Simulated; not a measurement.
# Neighbours in WO₃, shell by shell

WO₃ (space group P4/ncc, No. 130), a = 5.248 Å and c = 7.871 Å. The picture shows the structure after relaxing cell and atoms with PBEsol.

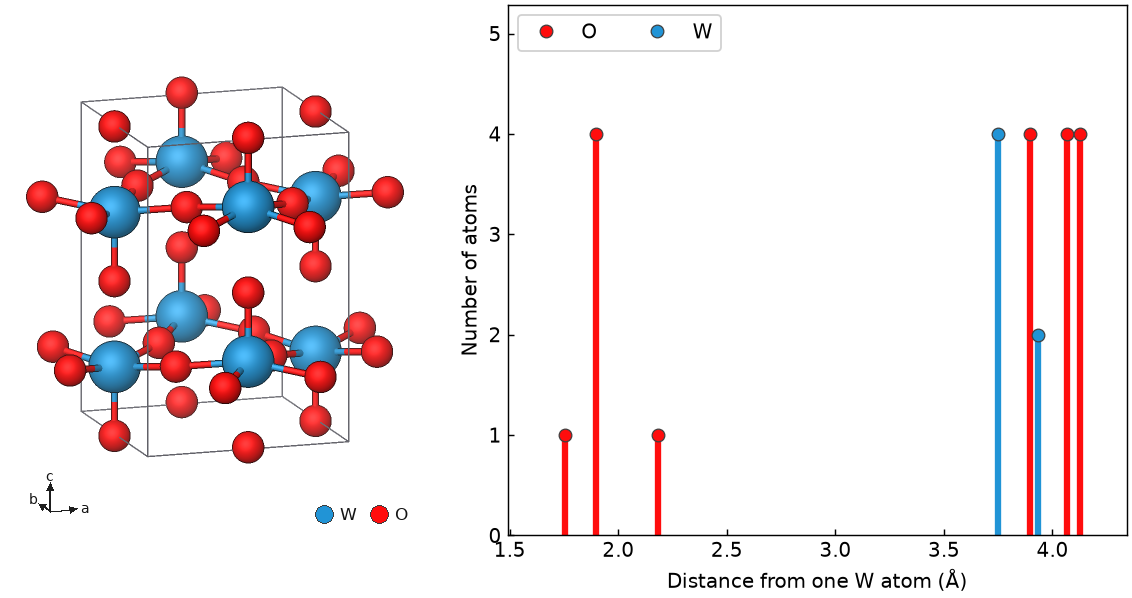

Counting outward from one W, the atoms come in shells: 1 O at 1.75 Å, 4 O at 1.90 Å, 1 O at 2.18 Å and 4 W at 3.75 Å. A pair distribution function has its peaks at these distances, each broadened by the atoms' motion. The nearest other W atoms lie 3.75 Å away, 2.14 times as far as the first shell.

```
distance (Å)  element  atoms
       1.754        O      1
       1.897        O      4
       2.181        O      1
       3.747        W      4
       3.894        O      4
       3.936        W      2
       4.066        O      4
       4.128        O      4
```

The structure is taken as given: this run doesn't tell whether it is the form that the compound takes at room conditions.

Measured cost: 26 s on 4 threads of Arm Neoverse V2, shared host (cell relaxation, PBEsol, WO3, 16 atoms, k-mesh 5×5×4, cutoff 420 eV).
